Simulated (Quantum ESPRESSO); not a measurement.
# CaF2 (Fluorite): modes at Γ and the response to a field, part 2 of 4

Which modes does CaF2 (Fluorite) have at the zone centre?

Quantum ESPRESSO 7.5; DFT LDA, scalar-relativistic, plane waves, GBRV ultrasoft pseudopotentials.

So far. Step 2 (A first look): A gap of 6.9 eV opens on this mesh, so the crystal is taken as an insulator; the start stands at -6.4 GPa. Step 4 (Self-consistent run for the response): The cell stands at -0.002 GPa, close enough for phonons.

## Step 5: Zone-centre response

At q = 0 one unit cell holds all displacements; symmetry groups them into irreducible representations that are solved one by one. The response to a field gives ε∞ and the Born charges, which polar modes need.

Contents of ph.in:

```
phonons
&INPUTPH
  prefix = 'x'
  outdir = './tmp'
  fildyn = 'g.dyn'
  tr2_ph = 1.0d-18
  epsil  = .true.
/
0.000000000000 0.000000000000 0.000000000000
```

Launch:

```bash
$ OMP_NUM_THREADS=1 mpirun -n 4 ph.x -nk 4 -in ph.in > ph.out
```

The log of the run:

```text
[banners, grids, parts of the stress and lines that vanish by symmetry left out]
[banner, memory and clock lines left out]
Program PHONON v.7.5

     ./tmp/x.save/

     IMPORTANT: XC functional enforced from input :
     Exchange-correlation= PZ
                           (   1   1   0   0   0   0   0)
     Any further DFT definition will be discarded
     Please, verify this is what you really want

     G-vector sticks info

     Check: negative core charge=   -0.000002
     Reading collected, re-writing distributed wavefunctions in ./tmp/

     Number and degeneracy of irreps per q-point
       N         xq(1)         xq(2)         xq(3)   N irreps
       1   0.000000000   0.000000000   0.000000000       3
        3   3   3

     Calculation of q =    0.0000000   0.0000000   0.0000000

     phonons

     bravais-lattice index     =            2
     lattice parameter (alat)  =      10.0649  a.u.
     unit-cell volume          =     254.8979 (a.u.)^3
     number of atoms/cell      =            3
     number of atomic types    =            2
     kinetic-energy cut-off    =      55.0000  Ry
     charge density cut-off    =     440.0000  Ry
     convergence threshold     =      1.0E-18
     beta                      =       0.7000
     number of iterations used =            4
     Exchange-correlation= PZ
                           (   1   1   0   0   0   0   0)

     celldm(1)=   10.06488  celldm(2)=    0.00000  celldm(3)=    0.00000
     celldm(4)=    0.00000  celldm(5)=    0.00000  celldm(6)=    0.00000

     crystal axes: (cart. coord. in units of alat)
               a(1) = ( -0.5000  0.0000  0.5000 )
               a(2) = (  0.0000  0.5000  0.5000 )
               a(3) = ( -0.5000  0.5000  0.0000 )

     reciprocal axes: (cart. coord. in units 2 pi/alat)
               b(1) = ( -1.0000 -1.0000  1.0000 )
               b(2) = (  1.0000  1.0000  1.0000 )
               b(3) = ( -1.0000  1.0000 -1.0000 )

     Atoms inside the unit cell:

     Cartesian axes

     site n.  atom      mass           positions (alat units)
        1  Ca     40.0780   tau(    1) = (    0.00000    0.00000    0.00000  )
        2  F      18.9984   tau(    2) = (   -0.75000    0.75000    0.75000  )
        3  F      18.9984   tau(    3) = (   -0.25000    0.25000    0.25000  )

     Computing dynamical matrix for
                    q = (   0.0000000   0.0000000   0.0000000 )

     49 Sym.Ops. (with q -> -q+G )

     G cutoff = 1129.0428  (  39693 G-vectors)     FFT grid: ( 48, 48, 48)
     G cutoff =  564.5214  (  14163 G-vectors)  smooth grid: ( 36, 36, 36)
     number of k points=    29
                       cart. coord. in units 2pi/alat
        k(    1) = (   0.0000000   0.0000000   0.0000000), wk =   0.0039062
        k(    2) = (  -0.1250000   0.1250000  -0.1250000), wk =   0.0312500
        k(    3) = (  -0.2500000   0.2500000  -0.2500000), wk =   0.0312500
        [... further k-points left out ...]

     PseudoPot. # 1 for Ca read from file:
     ./pseudo/Ca.upf
     Pseudo is Ultrasoft + core correction, Zval = 10.0
     Using radial grid of  845 points,  6 beta functions with:
                l(1) =   0
                l(2) =   0
                l(3) =   1
                l(4) =   1
                l(5) =   2
                l(6) =   2
     Q(r) pseudized with  8 coefficients,  rinner =    1.500   1.500   1.500
                                                       1.500   1.500

     PseudoPot. # 2 for F  read from file:
     ./pseudo/F.upf
     Pseudo is Ultrasoft, Zval =  7.0
     Using radial grid of  799 points,  4 beta functions with:
                l(1) =   0
                l(2) =   0
                l(3) =   1
                l(4) =   1
     Q(r) pseudized with  8 coefficients,  rinner =    0.950   0.950   0.950

     Mode symmetry, O_h (m-3m)  point group:

     Electric field:
     Dielectric constant
     Born effective charges as d Force / d E

     Atomic displacements:
     There are    3 irreducible representations

     Representation     1      3 modes -  To be done

     Representation     2      3 modes -  To be done

     Representation     3      3 modes -  To be done

     Alpha used in Ewald sum =   2.8000

     Electric Fields Calculation

      iter #   1   av.it.:   5.0
      thresh= 1.000E-02 alpha_mix =  0.700 |ddv_scf|^2 =  7.465E-09

      iter #   2   av.it.:  10.5
      thresh= 8.640E-06 alpha_mix =  0.700 |ddv_scf|^2 =  8.326E-10

      iter #   3   av.it.:  10.4
      thresh= 2.886E-06 alpha_mix =  0.700 |ddv_scf|^2 =  1.369E-11

      iter #   4   av.it.:  10.4
      thresh= 3.700E-07 alpha_mix =  0.700 |ddv_scf|^2 =  2.514E-13

      iter #   5   av.it.:  10.0
      thresh= 5.014E-08 alpha_mix =  0.700 |ddv_scf|^2 =  2.589E-15

      iter #   6   av.it.:  10.4
      thresh= 5.088E-09 alpha_mix =  0.700 |ddv_scf|^2 =  3.592E-18

      iter #   7   av.it.:  10.3
      thresh= 1.895E-10 alpha_mix =  0.700 |ddv_scf|^2 =  1.661E-19

     End of electric fields calculation

          Dielectric constant in cartesian axis

          (       2.362699283      -0.000000000      -0.000000000 )
          (      -0.000000000       2.362699283      -0.000000000 )
          (      -0.000000000      -0.000000000       2.362699283 )

          Effective charges (d Force / dE) in cartesian axis without acoustic sum rule applied (asr)

           atom    1  Ca    Mean Z*:        2.37729
      Ex  (        2.37729       -0.00000       -0.00000 )
      Ey  (       -0.00000        2.37729        0.00000 )
      Ez  (       -0.00000        0.00000        2.37729 )
           atom    2  F     Mean Z*:       -1.18679
      Ex  (       -1.18679       -0.00000       -0.00000 )
      Ey  (       -0.00000       -1.18679        0.00000 )
      Ez  (       -0.00000        0.00000       -1.18679 )
           atom    3  F     Mean Z*:       -1.18679
      Ex  (       -1.18679       -0.00000       -0.00000 )
      Ey  (        0.00000       -1.18679        0.00000 )
      Ez  (       -0.00000        0.00000       -1.18679 )

          Effective charges Sum: Mean:        0.00371
              0.00371       -0.00000       -0.00000
             -0.00000        0.00371        0.00000
             -0.00000        0.00000        0.00371

          Effective charges (d Force / dE) in cartesian axis with asr applied:
           atom    1  Ca    Mean Z*:        2.37605
      E*x (        2.37605       -0.00000        0.00000 )
      E*y (       -0.00000        2.37605       -0.00000 )
      E*z (        0.00000       -0.00000        2.37605 )
           atom    2  F     Mean Z*:       -1.18803
      E*x (       -1.18803        0.00000       -0.00000 )
      E*y (        0.00000       -1.18803        0.00000 )
      E*z (        0.00000        0.00000       -1.18803 )
           atom    3  F     Mean Z*:       -1.18803
      E*x (       -1.18803       -0.00000       -0.00000 )
      E*y (        0.00000       -1.18803       -0.00000 )
      E*z (       -0.00000       -0.00000       -1.18803 )

     Representation #   1 modes #   1   2   3

     Self-consistent Calculation

      iter #   1   av.it.:   5.7
      thresh= 1.000E-02 alpha_mix =  0.700 |ddv_scf|^2 =  7.051E-07

      iter #   2   av.it.:  10.1
      thresh= 8.397E-05 alpha_mix =  0.700 |ddv_scf|^2 =  7.470E-10

      iter #   3   av.it.:  10.6
      thresh= 2.733E-06 alpha_mix =  0.700 |ddv_scf|^2 =  8.521E-12

      iter #   4   av.it.:  10.7
      thresh= 2.919E-07 alpha_mix =  0.700 |ddv_scf|^2 =  3.838E-14

      iter #   5   av.it.:   9.8
      thresh= 1.959E-08 alpha_mix =  0.700 |ddv_scf|^2 =  6.282E-17

      iter #   6   av.it.:  10.7
      thresh= 7.926E-10 alpha_mix =  0.700 |ddv_scf|^2 =  7.049E-19

     End of self-consistent calculation

     Convergence has been achieved

     Representation #   2 modes #   4   5   6

     Self-consistent Calculation

      iter #   1   av.it.:   5.8
      thresh= 1.000E-02 alpha_mix =  0.700 |ddv_scf|^2 =  3.984E-07

[...]
End of self-consistent calculation

     Convergence has been achieved

     Representation #   3 modes #   7   8   9

     Self-consistent Calculation

      iter #   1   av.it.:   5.9
      thresh= 1.000E-02 alpha_mix =  0.700 |ddv_scf|^2 =  7.092E-07

      iter #   2   av.it.:  10.5
      thresh= 8.421E-05 alpha_mix =  0.700 |ddv_scf|^2 =  7.239E-08

      iter #   3   av.it.:  10.6
      thresh= 2.690E-05 alpha_mix =  0.700 |ddv_scf|^2 =  3.921E-10

      iter #   4   av.it.:  10.0
      thresh= 1.980E-06 alpha_mix =  0.700 |ddv_scf|^2 =  5.986E-13

      iter #   5   av.it.:  10.8
      thresh= 7.737E-08 alpha_mix =  0.700 |ddv_scf|^2 =  3.503E-15

      iter #   6   av.it.:  10.7
      thresh= 5.918E-09 alpha_mix =  0.700 |ddv_scf|^2 =  1.851E-17

      iter #   7   av.it.:  11.0
      thresh= 4.302E-10 alpha_mix =  0.700 |ddv_scf|^2 =  3.910E-19

     End of self-consistent calculation

     Convergence has been achieved

     Number of q in the star =    1
     List of q in the star:
          1   0.000000000   0.000000000   0.000000000

          Dielectric constant in cartesian axis

          (       2.362699283      -0.000000000      -0.000000000 )
          (      -0.000000000       2.362699283      -0.000000000 )
          (      -0.000000000      -0.000000000       2.362699283 )

          Effective charges (d Force / dE) in cartesian axis without acoustic sum rule applied (asr)

           atom    1  Ca    Mean Z*:        2.37729
      Ex  (        2.37729       -0.00000       -0.00000 )
      Ey  (       -0.00000        2.37729        0.00000 )
      Ez  (       -0.00000        0.00000        2.37729 )
           atom    2  F     Mean Z*:       -1.18679
      Ex  (       -1.18679       -0.00000       -0.00000 )
      Ey  (       -0.00000       -1.18679        0.00000 )
      Ez  (       -0.00000        0.00000       -1.18679 )
           atom    3  F     Mean Z*:       -1.18679
      Ex  (       -1.18679       -0.00000       -0.00000 )
      Ey  (        0.00000       -1.18679        0.00000 )
      Ez  (       -0.00000        0.00000       -1.18679 )

          Effective charges Sum: Mean:        0.00371
              0.00371       -0.00000       -0.00000
             -0.00000        0.00371        0.00000
             -0.00000        0.00000        0.00371

          Effective charges (d Force / dE) in cartesian axis with asr applied:
           atom    1  Ca    Mean Z*:        2.37605
      E*x (        2.37605       -0.00000        0.00000 )
      E*y (       -0.00000        2.37605       -0.00000 )
      E*z (        0.00000       -0.00000        2.37605 )
           atom    2  F     Mean Z*:       -1.18803
      E*x (       -1.18803        0.00000       -0.00000 )
      E*y (        0.00000       -1.18803        0.00000 )
      E*z (        0.00000        0.00000       -1.18803 )
           atom    3  F     Mean Z*:       -1.18803
      E*x (       -1.18803       -0.00000       -0.00000 )
      E*y (        0.00000       -1.18803       -0.00000 )
      E*z (       -0.00000       -0.00000       -1.18803 )

     Diagonalizing the dynamical matrix

     q = (    0.000000000   0.000000000   0.000000000 )

 **************************************************************************
     freq (    1) =      -0.279226 [THz] =      -9.313978 [cm-1]
     freq (    2) =      -0.279226 [THz] =      -9.313978 [cm-1]
     freq (    3) =      -0.279226 [THz] =      -9.313978 [cm-1]
     freq (    4) =       8.349272 [THz] =     278.501735 [cm-1]
     freq (    5) =       8.349272 [THz] =     278.501735 [cm-1]
     freq (    6) =       8.349272 [THz] =     278.501735 [cm-1]
     freq (    7) =      10.161457 [THz] =     338.949730 [cm-1]
     freq (    8) =      10.161457 [THz] =     338.949730 [cm-1]
     freq (    9) =      10.161457 [THz] =     338.949730 [cm-1]
 **************************************************************************

     Mode symmetry, O_h (m-3m)  point group:

     freq (   1-   3) =         -9.3  [cm-1]   --> T_1u G_15  G_4- I
     freq (   4-   6) =        278.5  [cm-1]   --> T_1u G_15  G_4- I
     freq (   7-   9) =        338.9  [cm-1]   --> T_2g G_25' G_5+ R
```

Wall time 100 s (4 MPI ranks of Intel Xeon Platinum 8488C (Sapphire Rapids), shared host); 6.6 min of CPU time.

Numbers from this step:

* miss of the charge sum rule: 0.003710 e
* largest acoustic frequency at the zone centre before the sum rule: -9.31 cm⁻¹
* highest optical zone-centre mode (no LO-TO term): 338.9 cm⁻¹
* lowest optical zone-centre mode: 278.5 cm⁻¹
* mean high-frequency dielectric constant: 2.363
* largest Born charge in size (third of the trace): 2.377 e

Born charge (rows field, columns displacement), before the sum rule (e), principal values of the symmetric part by kind of site:

| atom | atoms with these values | low | middle | high | mean |
| --- | --- | --- | --- | --- | --- |
| Ca1 | 1 | 2.38 | 2.38 | 2.38 | 2.38 |
| F2 | 2 | -1.19 | -1.19 | -1.19 | -1.19 |

In full for F2:

```
-1.19  0.00  0.00
 0.00 -1.19  0.00
 0.00  0.00 -1.19
```

High-frequency dielectric tensor:

```
2.36 0.00 0.00
0.00 2.36 0.00
0.00 0.00 2.36
```

The acoustic modes at Γ come out as far as 9.3 cm⁻¹ from zero, where they should vanish, a small numerical error; the Born charges miss their sum rule by 0.0037 e, which is good.

## Step 6: Modes with the sum rule

A rigid shift of the crystal must cost nothing, but grids and finite bases break this; the acoustic sum rule is imposed before the matrix is diagonalised again. With Born charges the intensities follow, and the static dielectric tensor.

Contents of dynmat.in:

```
&INPUT
  fildyn = 'g.dyn'
  asr    = 'simple'
  fileig = 'dynmat.eig'
  lperm  = .true.
/
```

Launch:

```bash
$ dynmat.x -in dynmat.in > dynmat.out
```

The log of the run:

```text
[banner, memory and clock lines left out]
Program DYNMAT v.7.5

     Reading Dynamical Matrix from file g.dyn
     ...Force constants read
     ...epsilon and Z* read
     A direction for q was not specified:TO-LO splitting will be absent

     Polarizability (A^3 units)
     multiply by 0.687648 for Clausius-Mossotti correction
         4.095999   -0.000000   -0.000000
        -0.000000    4.095999   -0.000000
        -0.000000   -0.000000    4.095999

     IR activities are in (D/A)^2/amu units

# mode   [cm-1]    [THz]      IR
    1     -0.00   -0.0000    0.0000
    2     -0.00   -0.0000    0.0000
    3      0.00    0.0000    0.0000
    4    278.66    8.3539    6.6779
    5    278.66    8.3539    6.6779
    6    278.66    8.3539    6.6779
    7    339.07   10.1650    0.0000
    8    339.07   10.1650    0.0000
    9    339.07   10.1650    0.0000

Electronic dielectric permittivity tensor (relative, adimensional)
         2.362699   -0.000000   -0.000000
        -0.000000    2.362699   -0.000000
        -0.000000   -0.000000    2.362699

 ... with zone-center polar mode contributions
         7.218736   -0.000000   -0.000000
        -0.000000    7.218736   -0.000000
        -0.000000   -0.000000    7.218736

[end of the log left out, with the tail of the file of modes that dynmat.x writes under the same name]
```

It took 1.7 s on 1 thread.

Numbers from this step:

```
highest optical zone-centre mode (no LO-TO term) : 339.1 cm⁻¹
lowest optical zone-centre mode                  : 278.7 cm⁻¹
mean static dielectric constant                  : 7.219
```

Unit eigenvectors of the mass-weighted matrix after the sum rule; no LO-TO term. The modes at Γ (shares of kinetic energy by element, %):

| mode | frequency (cm⁻¹) | symmetry | Ca % | F % |
| --- | --- | --- | --- | --- |
| 1 | 0.0 | acoustic | 51 | 49 |
| 2 | 0.0 | acoustic | 51 | 49 |
| 3 | 0.0 | acoustic | 51 | 49 |
| 4 | 278.7 | T1u | 49 | 51 |
| 5 | 278.7 | T1u | 49 | 51 |
| 6 | 278.7 | T1u | 49 | 51 |
| 7 | 339.1 | T2g | 0 | 100 |
| 8 | 339.1 | T2g | 0 | 100 |
| 9 | 339.1 | T2g | 0 | 100 |

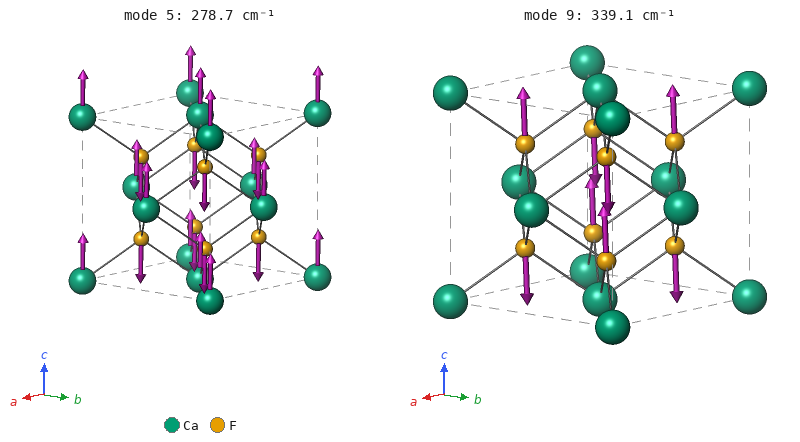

Displacement patterns of modes 5 and 9 at Γ; arrows are exaggerated. Some periodic images of atoms are drawn too.

Degenerate modes summed, no LO-TO term. Infrared lines, with heights relative to the strongest:

| position (cm⁻¹) | lines merged | label | IR intensity, relative |
| --- | --- | --- | --- |
| 279 | 3 | T1u | 100 |
| 339 | 3 | T2g | 0.0 |

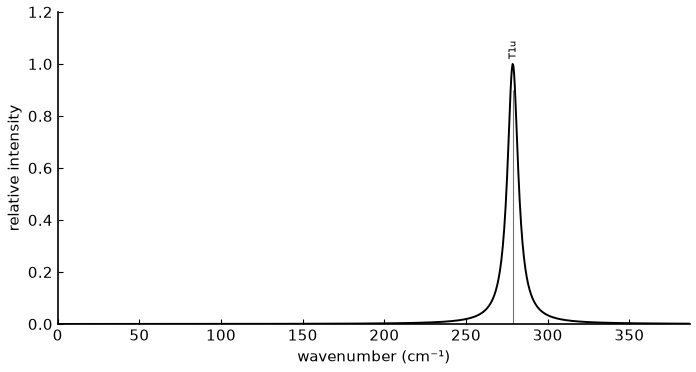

The infrared spectrum, broadened with Lorentzians of width 8 cm⁻¹; bars mark the lines.

Static dielectric tensor (ions relaxed, fixed cell):

```
7.22 0.00 0.00
0.00 7.22 0.00
0.00 0.00 7.22
```

The rule moves no optical mode by more than 0.2 cm⁻¹.

## Step 7: Modes along a direction of q (1 0 0)

A longitudinal polar mode sets up a macroscopic field that stiffens it; the term hangs on the direction from which q goes to zero.

Contents of dynmat.in:

```
&INPUT
  fildyn = 'g.dyn'
  asr    = 'simple'
  fileig = 'dynmat.eig'
  q(1)   = 1.0
  q(2)   = 0.0
  q(3)   = 0.0
/
```

Launch:

```bash
$ dynmat.x -in dynmat.in > dynmat.out
```

The log of the run:

```text
[banner, memory and clock lines left out]
Program DYNMAT v.7.5

     Reading Dynamical Matrix from file g.dyn
     ...Force constants read
     ...epsilon and Z* read

     Polarizability (A^3 units)
     multiply by 0.687648 for Clausius-Mossotti correction
         4.095999   -0.000000   -0.000000
        -0.000000    4.095999   -0.000000
        -0.000000   -0.000000    4.095999

     IR activities are in (D/A)^2/amu units

# mode   [cm-1]    [THz]      IR
    1     -0.00   -0.0000    0.0000
    2     -0.00   -0.0000    0.0000
    3      0.00    0.0000    0.0000
    4    278.66    8.3539    6.6779
    5    278.66    8.3539    6.6779
    6    339.07   10.1650    0.0000
    7    339.07   10.1650    0.0000
    8    339.07   10.1650    0.0000
    9    487.08   14.6021    6.6779

[end of the log left out, with the tail of the file of modes that dynmat.x writes under the same name]
```

Run time: 1.5 s. Hardware: 1 thread.

Numbers from this step:

```
highest mode moved by the LO-TO term : 487.1 cm⁻¹
```

Zone-centre frequencies as printed; negative means imaginary. Modes:

| mode | frequency (cm⁻¹) |
| --- | --- |
| 1 | 0 |
| 2 | 0 |
| 3 | 0 |
| 4 | 278.7 |
| 5 | 278.7 |
| 6 | 339.1 |
| 7 | 339.1 |
| 8 | 339.1 |
| 9 | 487.1 |

The field moves one mode, from 279 to 487 cm⁻¹; the others stay.

## Step 8: Self-consistent run for the response, volume × 0.94

Bonds stiffen under compression, so frequencies follow the volume; the atoms are not relaxed anew.

Contents of scf.in:

```
&CONTROL
  calculation = 'scf'
  prefix      = 'x'
  outdir      = './tmp'
  pseudo_dir  = './pseudo'
  tprnfor     = .true.
  tstress     = .true.
/
&SYSTEM
  ibrav       = 2
  celldm(1)   = 9.85941972
  nat         = 3
  ntyp        = 2
  ecutwfc     = 55.0
  ecutrho     = 440.0
  occupations = 'fixed'
  nbnd        = 14
/
&ELECTRONS
  conv_thr         = 1.0d-12
  mixing_beta      = 0.7
  electron_maxstep = 100
/
ATOMIC_SPECIES
 Ca     40.0780  Ca.upf
 F      18.9984  F.upf
ATOMIC_POSITIONS crystal
 Ca     0.000000000   0.000000000   0.000000000
 F      0.750000000   0.750000000   0.750000000
 F      0.250000000   0.250000000   0.250000000
K_POINTS automatic
 8 8 8 0 0 0
```

Launch:

```bash
$ OMP_NUM_THREADS=1 mpirun -n 4 pw.x -nk 4 -in scf.in > scf.out
```

The log of the run:

```text
[banners, grids, parts of the stress and lines that vanish by symmetry left out]
[banner, memory and clock lines left out]
Program PWSCF v.7.5

[...]
kinetic-energy cutoff     =      55.0000  Ry
     charge density cutoff     =     440.0000  Ry
     scf convergence threshold =      1.0E-12
[...]
Exchange-correlation=  SLA  PZ   NOGX NOGC
                           (   1   1   0   0   0   0   0)
[...]
48 Sym. Ops., with inversion, found
[...]
number of k points=    29
[...]
End of self-consistent calculation
[...]
highest occupied, lowest unoccupied level (ev):     4.3847   12.1319
!    total energy              =    -172.59091035 Ry
[...]
convergence has been achieved in  13 iterations
[...]
atom    1 type  1   force =     0.00000000    0.00000000    0.00000000
     atom    2 type  2   force =     0.00000000    0.00000000    0.00000000
     atom    3 type  2   force =    -0.00000000   -0.00000000   -0.00000000
     Total force =     0.000000     Total SCF correction =     0.000000
[...]
total   stress  (Ry/bohr**3)                   (kbar)     P=       72.35
[...]
XML data file, charge density, pseudopotentials, collected wavefunctions
```

Elapsed: 12 s, on 4 MPI ranks; 42 s of CPU time.

This step gave:

| Item | Value |
| --- | --- |
| volume per atom | 11.84 Å³ |
| pressure | 7.235 GPa |
| gap on the k-mesh | 7.747 eV |

(Continued in part 3 of 4.)

[Host names and launcher messages were left out of these logs when they were recorded.]

[Logs are printed without paths, hosts, clocks, repeated set-up lines and the standing remarks that a program may print on its own settings, such as how far it seeks lower states.]

[Hosts, paths, dates, database ids (printed as entryN), source tags and the programs' standing remarks are cut or masked in the printed files.]
